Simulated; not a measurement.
# The first electron to leave Dy⁶⁺

Dy⁶⁺ stands in [Xe] 4f6. From which sub-shell is an electron easiest to take? Each removal is a run of its own. The parent's configuration is the lowest that an earlier search found at this level.

The numbers are computed with a radial shooting solver on a logarithmic mesh, Libxc functionals (scalar-relativistic Kohn-Sham, PBEsol, spin-polarised, spherical densities, finite nucleus; open shells are filled with parallel spins first), except any that are marked as measured or tabulated.

5 further runs of the same task are left out: 1 that didn't finish, 4 set aside as unsound or not needed.

## Step 1: The atom as given

```
element            : dysprosium (Z = 66)
charge             : +6
electrons          : 60
configuration      : [Xe] 4f6
nuclear rms radius : 5.2218 fm
```

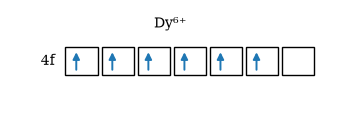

Outer shells as boxes.

In the logs a row gives level, spin channel, occupation and eigenvalue; Etot, Ekin, Encl (electron-nucleus), Eh (Hartree) and Exc are energies, all in hartree; err is the last residual, it the number of iterations.

## Step 2: The parent, Dy⁶⁺

The parent was computed earlier with the same settings: E = -12143.500283 hartree. Its outer levels (eV):

```csv
level,occupation,energy (eV)
4d up,5,-258.95
4d down,5,-252.86
5s up,1,-133.81
5s down,1,-131.17
5p up,3,-105.16
4f up,6,-104.62
5p down,3,-103.18
4f down,0,-98.858
```

## Step 3: Remove 5p: [Kr] 4d10 4f6 5s2 5p5

Input:

```text
Z 66
configuration [Kr] 4d10 4f6 5s2 5p5
relativity scalar-relativistic
functional pbe_sol,pbe_sol
spin polarised
nucleus finite rms 5.2218 fm
c 137.035999084
```

Output:

```text
1s      1   1.0000       -1975.33708130
2s      1   1.0000        -332.81900583
2p      1   3.0000        -295.88699681
3s      1   1.0000         -77.83249569
3p      1   3.0000         -66.49261207
3d      1   5.0000         -51.87323762
4s      1   1.0000         -19.13654082
4p      1   3.0000         -15.36558624
4d      1   5.0000         -10.22283443
4f      1   6.0000          -4.54309755
5s      1   1.0000          -5.56705499
5p      1   3.0000          -4.48910407
1s      2   1.0000       -1975.33323931
2s      2   1.0000        -332.81338333
2p      2   3.0000        -295.88120488
3s      2   1.0000         -77.71556983
3p      2   3.0000         -66.37585466
3d      2   5.0000         -51.78273357
4s      2   1.0000         -18.89503110
4p      2   3.0000         -15.12820462
4d      2   5.0000          -9.98927403
4f      2   0.0000          -4.31471113
5s      2   1.0000          -5.42592819
5p      2   2.0000          -4.37017437
Etot -12139.422042236385
Ekin 13095.265955805318
Encl -29444.960608405527
Eh 4464.894669925311
Exc -254.62205956148816
err 8.7520301981013e-09
it 14
```

E − E(parent) = 110.97 eV.

## Step 4: Remove 4f: [Xe] 4f5

Changes since step 3:

```diff
@@ -1,3 +1,3 @@
 Z 66
-configuration [Kr] 4d10 4f6 5s2 5p5
+configuration [Xe] 4f5
 relativity scalar-relativistic
```

Output:

```text
1s      1   1.0000       -1975.62282710
2s      1   1.0000        -333.16101000
2p      1   3.0000        -296.22080686
3s      1   1.0000         -78.23117868
3p      1   3.0000         -66.88953890
3d      1   5.0000         -52.26717114
4s      1   1.0000         -19.46218551
4p      1   3.0000         -15.67742544
4d      1   5.0000         -10.51632597
4f      1   5.0000          -4.80830089
5s      1   1.0000          -5.65486602
5p      1   3.0000          -4.55616189
1s      2   1.0000       -1975.62286291
2s      2   1.0000        -333.15787525
2p      2   3.0000        -296.21855605
3s      2   1.0000         -78.13086114
3p      2   3.0000         -66.78973540
3d      2   5.0000         -52.19033309
4s      2   1.0000         -19.25789052
4p      2   3.0000         -15.47742933
4d      2   5.0000         -10.32139619
4f      2   0.0000          -4.62106657
5s      2   1.0000          -5.57397120
5p      2   3.0000          -4.49495293
Etot -12139.177165715588
Ekin 13095.373010317831
Encl -29426.71301068268
Eh 4446.142661284337
Exc -253.97982663507517
err 8.977854588184667e-09
it 14
```

E − E(parent) = 117.64 eV.

## Step 5: Remove 5s: [Kr] 4d10 4f6 5s1 5p6

Changes since step 4:

```diff
@@ -1,3 +1,3 @@
 Z 66
-configuration [Xe] 4f5
+configuration [Kr] 4d10 4f6 5s1 5p6
 relativity scalar-relativistic
```

Output:

```text
1s      1   1.0000       -1975.39117433
2s      1   1.0000        -332.87261746
2p      1   3.0000        -295.93936778
3s      1   1.0000         -77.88662232
3p      1   3.0000         -66.54648311
3d      1   5.0000         -51.92720749
4s      1   1.0000         -19.19031432
4p      1   3.0000         -15.41914232
4d      1   5.0000         -10.27583422
4f      1   6.0000          -4.59322251
5s      1   1.0000          -5.59908660
5p      1   3.0000          -4.51529142
1s      2   1.0000       -1975.38583065
2s      2   1.0000        -332.86576885
2p      2   3.0000        -295.93349231
3s      2   1.0000         -77.76815329
3p      2   3.0000         -66.42849643
3d      2   5.0000         -51.83566833
4s      2   1.0000         -18.94622988
4p      2   3.0000         -15.17859089
4d      2   5.0000         -10.03786267
4f      2   0.0000          -4.35921609
5s      2   0.0000          -5.45425474
5p      2   3.0000          -4.39745261
Etot -12138.365813862076
Ekin 13093.8699088671
Encl -29439.646455261274
Eh 4461.967076763754
Exc -254.55634423165543
err 1.0578753986050535e-08
it 14
```

E − E(parent) = 139.72 eV.

## Step 6: Remove 4d: [Kr] 4d9 4f6 5s2 5p6

Input:

```text
Z 66
configuration [Kr] 4d9 4f6 5s2 5p6
relativity scalar-relativistic
functional pbe_sol,pbe_sol
spin polarised
nucleus finite rms 5.2218 fm
c 137.035999084
```

Output:

```text
1s      1   1.0000       -1975.86782019
2s      1   1.0000        -333.38470508
2p      1   3.0000        -296.45150472
3s      1   1.0000         -78.32137518
3p      1   3.0000         -66.98248712
3d      1   5.0000         -52.37805859
4s      1   1.0000         -19.54666235
4p      1   3.0000         -15.75994738
4d      1   5.0000         -10.59619343
4f      1   6.0000          -4.87152329
5s      1   1.0000          -5.67778061
5p      1   3.0000          -4.57358031
1s      2   1.0000       -1975.86722730
2s      2   1.0000        -333.35819685
2p      2   3.0000        -296.43045997
3s      2   1.0000         -78.18899828
3p      2   3.0000         -66.84955530
3d      2   5.0000         -52.26659440
4s      2   1.0000         -19.24670524
4p      2   3.0000         -15.46628907
4d      2   4.0000         -10.31086124
4f      2   0.0000          -4.60501432
5s      2   1.0000          -5.57035779
5p      2   3.0000          -4.49294157
Etot -12133.709671226256
Ekin 13089.804909736282
Encl -29410.866392866898
Eh 4441.318255704062
Exc -253.9664437997011
err 1.0124313934793469e-08
it 14
```

E − E(parent) = 266.42 eV.

## Step 7: Summary of results

```csv
case,final configuration,Δ-SCF (eV),−ε of the level emptied (eV)
remove 5p,[Kr] 4d10 4f6 5s2 5p5,110.97,103.18
remove 4f,[Xe] 4f5,117.64,104.62
remove 5s,[Kr] 4d10 4f6 5s1 5p6,139.72,131.17
remove 4d,[Kr] 4d9 4f6 5s2 5p6,266.42,252.86
```

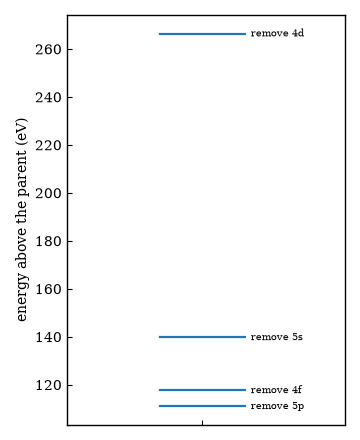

Cost of each removal (blue) and rearrangement (red).

**Reading.** The 5p electron leaves first, at 110.97 eV; the next cheapest, 4f, costs 117.64 eV. 5p is also the highest occupied level of the parent. NIST lists 110 eV (theoretical); its ground configuration differs from the one found lowest here for the parent and the ion. Open shells are spherical and high-spin; term and fine-structure splittings are not resolved. Spin-orbit splitting is averaged out at the scalar-relativistic level.

Run times: 5 timed runs behind this needed 0.3 to 0.31 s of wall time each (median 0.31 s), on one thread (processor not recorded).
